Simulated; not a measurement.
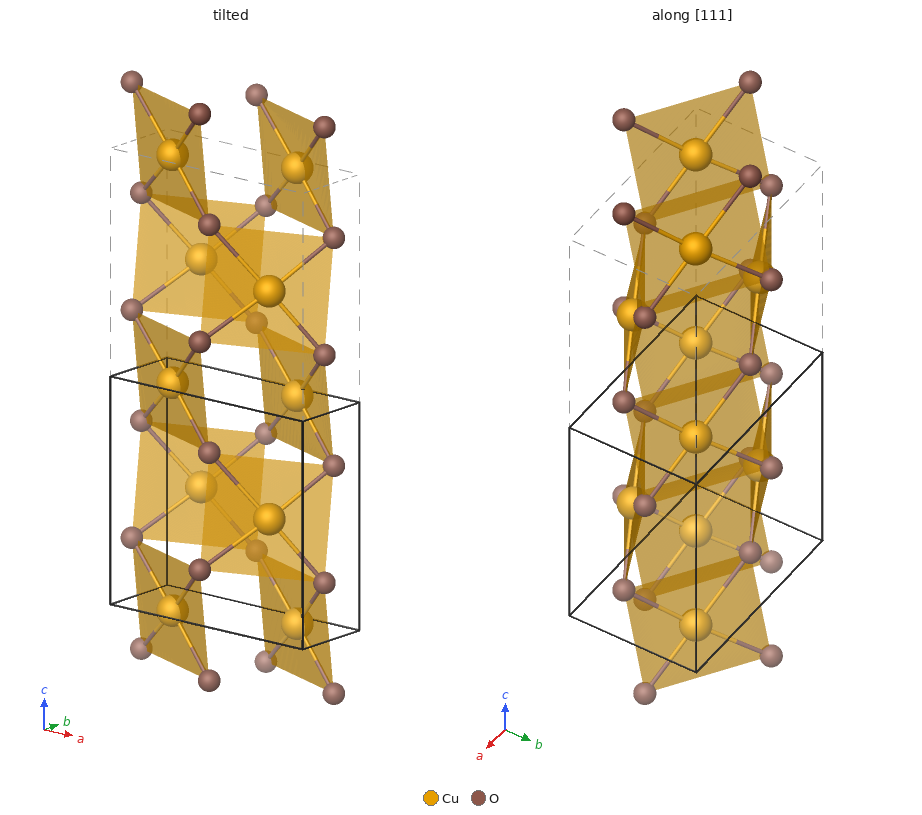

The figure gives a polyhedral picture of the atoms, viewed slightly off an axis and along [111]. The solid box is one conventional unit cell, and 1×1×2 cells are shown. Some neighbours outside the box are added.

Notes on the structure:

The compound is CuO. The symmetry is that of Cc (No. 9), on a base-centred monoclinic lattice. One cell contains 4 Cu, 4 O, 8 atoms in all. The polyhedra are CuO4 squares; they share corners and edges. Around each Cu lie four O in a distorted square planar arrangement. O is coordinated by four Cu. Not all metal-metal contacts are counted. The bonds build a three-dimensional framework.

Source of the structure: a structure as deposited in the Crystallography Open Database. Earlier steps of the study, as a rule a relaxation of our own, may have changed the cell and positions, so they can lie some per cent off the listed ones. An electronic-structure calculation with the program was run on it.

At this level of theory the run's own cell isn't at rest (compressed, at 9 GPa and forces up to 0.9 eV/Å), so its distances can differ from those at equilibrium, the more so the softer the solid.

The PBE+U single point behind this (4 atoms in its input) took 5.7 min (wall time) on one thread of Arm Neoverse V1, with a peak memory of 1.6 GiB. The command was `dft run input.yaml --threads 1 --pin off --max-ram 2560MiB --backend cpu --events-out ev --progress --plain --runs-dir out`. The host was shared with other jobs. The program was a development build.
